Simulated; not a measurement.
**MgTi: single-point calculation**

System: MgTi (2 atoms in the cell).
Method: DFT, LDA, all-electron PAW with datasets made for the crystal, scalar-relativistic, spin-polarised.

The structure derives from a Materials Project entry. It belongs to a series of runs on one base structure; here: total moment held at 0.8 μB, datasets made for the crystal. Figures and captions count atoms from 1; the log counts them from 0 in places.

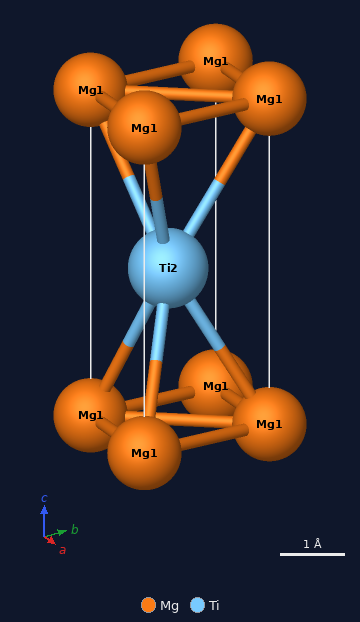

The structure (ball-and-stick view of the cell of the calculation, seen slightly off an axis; atoms are numbered from 1 in the order of the input).

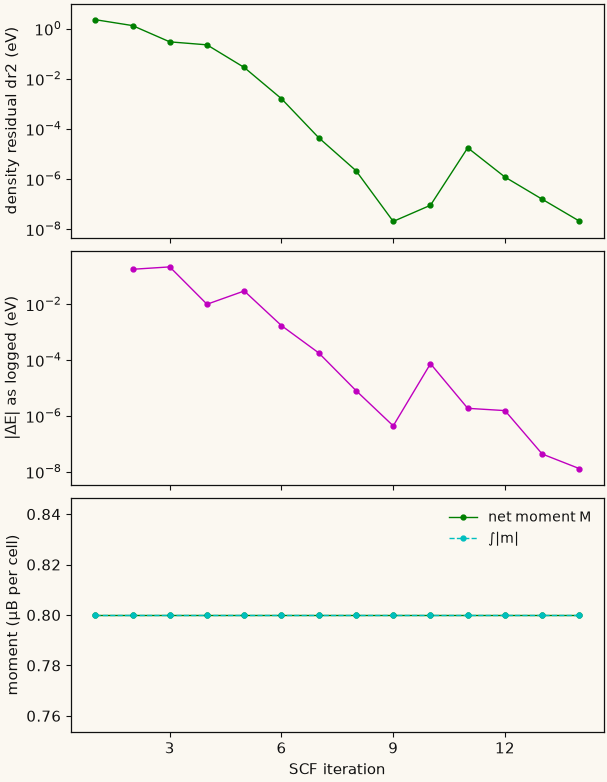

Convergence of the self-consistent field: density residual dr2, size of the energy change and magnetic moment against the SCF iteration. The residual falls unevenly and jumps up by a factor of two or more 2 times on the way down. The net moment stays at 0.8 μB per cell.

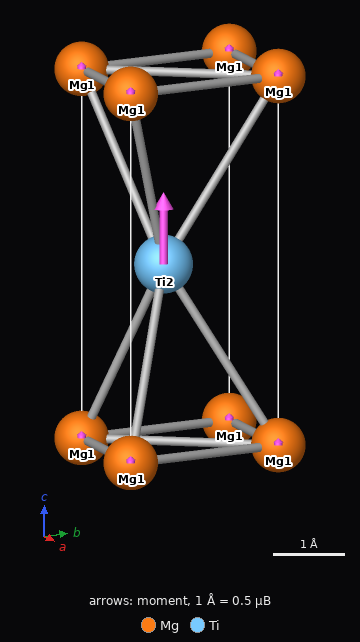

Magnetic moments of the sites as pink arrows (ball-and-stick view of the cell of the calculation, seen at an oblique angle; atoms are numbered from 1 in the order of the input); small moments hardly show. The run is collinear, so the axis drawn is arbitrary. Site moments: Ti2 (0.51 μB). They are counted near the atoms and needn't add up to the moment of the cell.

The input and output of the run follow.

## The input
```yaml
crystal:
  lattice:
    - [2.8943431265, 0.0, 0.0]
    - [-1.4471715632, 2.5065746748, 0.0]
    - [0.0, 0.0, 5.258921]
  atoms:
    - { symbol: Mg, position: [0.0, 0.0, 0.0] }
    - { symbol: Ti, position: [0.6666666667, 0.3333333333, 0.5], spin: 0.8 }
magnetization:
  spin_polarized: true
  initial_magnetization: 0.8
  spin_locking: { lock_magnetization: hard }
kpoints:
  mp_grid: { grid: [13, 13, 6] }
scf:
  occupations: { method: fermi_dirac, width: 0.03 }
  lower_state_search: "off"
hamiltonian:
  xc: lda
  pseudopotentials: { kind: all_electron, datasets: crystal }
output:
  forces: true
  stress: true
  eigenvalues: false
```

Run as:
```bash
dft run input.yaml --threads 1 --pin off --max-ram 3072MiB --backend cpu --events-out ev --progress --plain --runs-dir out
```

## Output
```
settings of this run that can trade accuracy for cost: output.eigenvalues: false. Do not mix this run's numbers with those of runs without the same settings; the input reference describes each key
hamiltonian.pseudopotentials.datasets: crystal makes datasets for this crystal and solves the spheres of its atoms anew in each pass: cutoff 220.0 eV, the density's 880.0 eV; recipe 4fe83a610686.33, for an error of 0.50 meV an atom under PBE, 1.0 meV for the cell; an energy difference from a run of another recipe may be off by several times the error for the cell, under r2SCAN by more, where some 0.1 meV an atom stays at smaller errors; Mg in spheres of 1.376 Å, 10 of its electrons in bands; Ti in spheres of 1.376 Å, 12 of its electrons in bands
Engine: dft, aarch64-unknown-linux-gnu
Pseudopotentials: kind: all_electron
Pseudopotential: Mg, paw, valence charge 10, recommended cutoff 220 eV (normal), crystal/all_electron/lda/scalar/gaussian/Mg, Koelling and Harmon's equation, gaussian nucleus
Pseudopotential: Ti, paw, valence charge 12, recommended cutoff 220 eV (normal), crystal/all_electron/lda/scalar/gaussian/Ti, Koelling and Harmon's equation, gaussian nucleus
Functional definition: SPW92
  exchange = slater_x
  correlation = pw_c
Crystal: 2 atoms, lattice volume = 38.153 Å³
Basis set: ecut = 220 eV, 301 PW (Γ)
Bands: 16, of which v1, the nominal top of the filled ones, is band 11 counted from 1 (10 counted from 0)
Symmetry: 12 space group operations
Space group: P-6m2 (ITA 187), of the structure as read, at distance tolerance 3.4e-5 Å
Magnetic group: BNS 187.209 (UNI 1439), of the structure as read, at distance tolerance 3.4e-5 Å
k-points: 84 of 1014 (time reversal used)
Non-local potential: Mg, projectors of the file, l = 0: 3, l = 1: 3
Non-local potential: Ti, projectors of the file, l = 0: 2, l = 1: 2, l = 2: 2
PAW form: soft (Blöchl's): semilocal exchange-correlation on the pseudo side does not see the compensation charge
PAW one-centre angular grid: Mg, 110 points (default); XC on its mesh's 2015 points in the sphere
PAW one-centre angular grid: Ti, 590 points (default); XC on its mesh's 1951 points in the sphere
Initial density: superposition of atomic densities (chi_scale 0.1, normalization cell)
Starting moments: Σ|m| = 0.8 μB on 1 of 2 sites
Initial wavefunctions: pseudopotential atomic-orbital guess
Functional: x = slater, c = lda
iter 1 solved again at ethr=1.07e-2 eV; its pass at ethr=1.00e-1 eV (dr2=2.36e0 eV) is discarded
SCF iter   1: F=—  HF=-28613.209445 eV  |F-HF|=—  |Δ(HF+E_count)|=         —  Δρ=2.29e-2 (↑2.29e-2 ↓2.09e-2)  dr2=2.27e0  dr2_m=5.46e-2  M=0.800 μB ∫|m|=0.800 μB  β_m=0.30  ethr=1.07e-2  ⟨swp⟩=2.1  Hψ=14308  notcnv=0
preconditioner: auto → none  [metal: Δε(μ)=0.004 eV  Ē_g=4.275 eV  σ=0.030 eV  W_gap=0.04  n_scr=4 (ndim 8)  ℏωp=14.7 eV  f_vac=0.000  D(μ)=3.27/eV (n_scr^D=36)  sad-step TF]
SCF iter   2: F=—  HF=-28613.030660 eV  |F-HF|=—  |Δ(HF+E_count)|=   1.79e-1  Δρ=1.76e-2 (↑1.76e-2 ↓1.53e-2)  dr2=1.32e0  dr2_m=3.15e-2  M=0.800 μB ∫|m|=0.800 μB  β_m=0.65  ethr=1.03e-2  ⟨swp⟩=2.0  Hψ=5376  notcnv=0
SCF iter   3: F=—  HF=-28612.812341 eV  |F-HF|=—  |Δ(HF+E_count)|=   2.18e-1  Δρ=8.08e-3 (↑8.08e-3 ↓6.13e-3)  dr2=2.96e-1  dr2_m=5.83e-4  M=0.800 μB ∫|m|=0.800 μB  β_m=0.60  ethr=6.00e-3  ⟨swp⟩=3.3  Hψ=6424  notcnv=0  defer=4
SCF iter   4: F=—  HF=-28612.802337 eV  |F-HF|=—  |Δ(HF+E_count)|=   1.00e-2  Δρ=8.05e-3 (↑7.59e-3 ↓8.05e-3)  dr2=2.25e-1  dr2_m=4.42e-5  M=0.800 μB ∫|m|=0.800 μB  β_m=0.45  ethr=1.35e-3  ⟨swp⟩=3.3  Hψ=7866  notcnv=0
SCF iter   5: F=—  HF=-28612.772416 eV  |F-HF|=—  |Δ(HF+E_count)|=   2.99e-2  Δρ=3.09e-3 (↑1.62e-3 ↓3.09e-3)  dr2=2.81e-2  dr2_m=2.06e-4  M=0.800 μB ∫|m|=0.800 μB  β_m=0.56  ethr=1.02e-3  ⟨swp⟩=2.5  Hψ=5513  notcnv=0
iter 6 solved again at ethr=7.59e-6 eV; its pass at ethr=1.28e-4 eV (dr2=1.67e-3 eV) is discarded
SCF iter   6: F=—  HF=-28612.770703 eV  |F-HF|=—  |Δ(HF+E_count)|=   1.71e-3  Δρ=9.30e-4 (↑2.73e-4 ↓9.30e-4)  dr2=1.59e-3  dr2_m=5.86e-5  M=0.800 μB ∫|m|=0.800 μB  β_m=0.56  ethr=7.59e-6  ⟨swp⟩=2.2  Hψ=12485  notcnv=0  defer=1
SCF iter   7: F=—  HF=-28612.770522 eV  |F-HF|=—  |Δ(HF+E_count)|=   1.80e-4  Δρ=2.50e-4 (↑1.36e-4 ↓2.50e-4)  dr2=4.41e-5  dr2_m=1.03e-5  M=0.800 μB ∫|m|=0.800 μB  β_m=0.75  ethr=7.25e-6  ⟨swp⟩=2.3  Hψ=4790  notcnv=0
SCF iter   8: F=—  HF=-28612.770531 eV  |F-HF|=—  |Δ(HF+E_count)|=   8.04e-6  Δρ=7.47e-5 (↑5.85e-5 ↓7.47e-5)  dr2=2.14e-6  dr2_m=1.34e-6  M=0.800 μB ∫|m|=0.800 μB  β_m=0.67  ethr=2.00e-7  ⟨swp⟩=3.6  Hψ=5225  notcnv=0
SCF iter   9: F=—  HF=-28612.770531 eV  |F-HF|=—  |Δ(HF+E_count)|=   4.37e-7  Δρ=2.12e-5 (↑2.02e-5 ↓2.12e-5)  dr2=2.02e-8  dr2_m=1.43e-7  M=0.800 μB ∫|m|=0.800 μB  β_m=0.83  ethr=9.72e-9  ⟨swp⟩=3.9  Hψ=5922  notcnv=0
SCF iter  10: F=—  HF=-28612.770605 eV  |F-HF|=—  |Δ(HF+E_count)|=   7.39e-5  Δρ=1.83e-5 (↑1.83e-5 ↓1.63e-5)  dr2=8.92e-8  dr2_m=1.23e-8  M=0.800 μB ∫|m|=0.800 μB  β_m=0.83  ethr=9.20e-11  ⟨swp⟩=4.6  Hψ=7807  notcnv=0
SCF iter  11: F=—  HF=-28612.770607 eV  |F-HF|=—  |Δ(HF+E_count)|=   1.86e-6  Δρ=1.35e-4 (↑1.35e-4 ↓1.97e-5)  dr2=1.75e-5  dr2_m=1.30e-6  M=0.800 μB ∫|m|=0.800 μB  β_m=0.92  ethr=9.20e-11  ⟨swp⟩=4.8  Hψ=8101  notcnv=0
SCF iter  12: F=—  HF=-28612.770605 eV  |F-HF|=—  |Δ(HF+E_count)|=   1.54e-6  Δρ=2.96e-5 (↑1.14e-5 ↓2.96e-5)  dr2=1.19e-6  dr2_m=1.24e-7  M=0.800 μB ∫|m|=0.800 μB  β_m=0.96  ethr=9.20e-11  ⟨swp⟩=4.8  Hψ=7964  notcnv=0
SCF iter  13: F=—  HF=-28612.770605 eV  |F-HF|=—  |Δ(HF+E_count)|=   4.28e-8  Δρ=8.80e-6 (↑2.24e-6 ↓8.80e-6)  dr2=1.55e-7  dr2_m=4.06e-9  M=0.800 μB ∫|m|=0.800 μB  β_m=0.94  ethr=9.20e-11  ⟨swp⟩=3.9  Hψ=7013  notcnv=0
SCF iter  14: F=-28612.770605 eV  HF=-28612.770605 eV  |F-HF|=1.91e-8  |Δ(HF+E_count)|=   1.28e-8  Δρ=3.14e-6 (↑3.14e-6 ↓1.85e-6)  dr2=2.07e-8  dr2_m=1.67e-10  M=0.800 μB ∫|m|=0.800 μB  ethr=9.20e-11  ⟨swp⟩=3.7  Hψ=5414  notcnv=0
SCF 1 converged in 14 iterations: F = -28612.770611 eV  dr2 = 2.07e-8
  Residual-converged pass: ⟨swp⟩=3.4  Hψ=5299  notcnv=0  max |occ|·‖R‖ = 5.3e-6 eV (tolerance 5.3e-6 eV)  dr2=2.11e-8  dr2_m=1.69e-10  dr2_onsite=5.95e-9  max |Δocc| = 1.2e-10
  greatest PAW one-centre occupation: 1.027 electrons in one spin orbital (limit 2), on the Mg atom at site 0 (counted from 0), in its partial waves of l = 0
SCF converged after 14 iterations
Stability checked in part: among states of this total moment the steps that led to this state did not find it unstable. No probe was made; neither looks for a lower state of another moment (fixed_total_moment; see scf.lower_state_search)
Magnetization: 0.8000 μB (11.4000 up, 10.6000 down)
Absolute magnetization: 0.8000 μB (∫|ρ↑−ρ↓|)
Spin contamination: -0.0806 ħ² per cell (⟨S²⟩ above its minimum at these occupations)
Per-site moments (μB) at R_I (Å): [(0.04960190513007371, 1.1939165396769926), (0.5138386097397936, 1.1939165396769926)]
Free energy (F): -28612.770611 eV
Harris-Foulkes:  -28612.770611 eV  (|F-HF|=1.91e-8)
Internal energy: -28612.761036 eV  (E = F + TS)
E sigma→0 (E₀):  -28612.765823 eV
Entropy (-TS):   -0.009575 eV (-4.787 meV/atom)
Past the cutoff: the bands carry plane waves up to 1.75 times it, of which those up to 1.5 times it add -0.000244 eV an atom, each by itself; the spheres take 0.000262 eV an atom off the energy for waves past 1.75 times it
By the cutoff:   a pressure is off by up to 0.007 GPa (1.2 times the spheres' own share and the shells' term, over an atom's volume, and 0.004 GPa: a bound that held against runs at twice the plane waves)
Past the cutoffs: a stress includes 0.0012 GPa for waves and charges beyond them, in addition to the slope of what the spheres take
In the spheres:  the bands' charges fall short by 1.1e-6 e at most (sound up to 1e-3)
Fermi energy:    9.209277 (↑ 9.346987, ↓ 9.071567) eV
--- Per-component energies (eV) ---
  E_band       = -518.363497
  E_kinetic    = 109.326492
  E_local      = -1163.659024  (includes V_loc(G=0)·N_el)
  E_nonlocal   = -960.901327
  E_hartree    = 614.736692
  E_xc         = -53.487949
  E_vxc        = -69.748604  (∫ρ·V_xc dr)
  E_paw        = -29795.051051  (= ΣΔE_a)
  E_vpaw       = -4183.674433  (= ΣTr[D̂ρ^β])
  E_ewald      = -1884.547226
  E_smearing   = -0.009575  (= −TS)
  E_closure    = 4520.822357  (closes the sum)
  Σ components = -28612.770611   (vs F -28612.770611, Δ=0.00e0)
  The terms above E_closure are by the made datasets' own strengths, without shells solved beside the bands.
--- Forces (eV/Å), atoms counted from 1 ---
  atom   1  Mg     0.00000000     0.00000000     0.00000000
  atom   2  Ti    -0.00000000    -0.00000000    -0.00000000
  max |Σ_I F_I| component: 6.65e-18 eV/Å
--- Stress (GPa, compression-positive) ---
       -2.805620      -0.000000      -0.000000
       -0.000000      -2.805620       0.000000
       -0.000000       0.000000      -5.684923
  P = ⅓ Tr σ = -3.7654 GPa (-37.654 kbar)
settings of this run that can trade accuracy for cost: output.eigenvalues: false. Do not mix this run's numbers with those of runs without the same settings; the input reference describes each key
```

## Results in brief

- outcome: converged
- space group (tolerance 0.01 Å): P-6m2 (187)
- electrons in bands (core shells apart): 22
- free energy: −28612.7706 eV
- Fermi energy: 9.209 eV
- net moment of the cell: 0.80 μB
- integrated absolute moment: 0.80 μB
- pressure: −3.77 GPa
- largest force (length of the vector): under 0.001 eV/Å
- hardware: 1 thread of Arm Neoverse V1, 24 GiB of memory available, shared host
- wall time: 27 s
- peak memory: 0.51 GiB
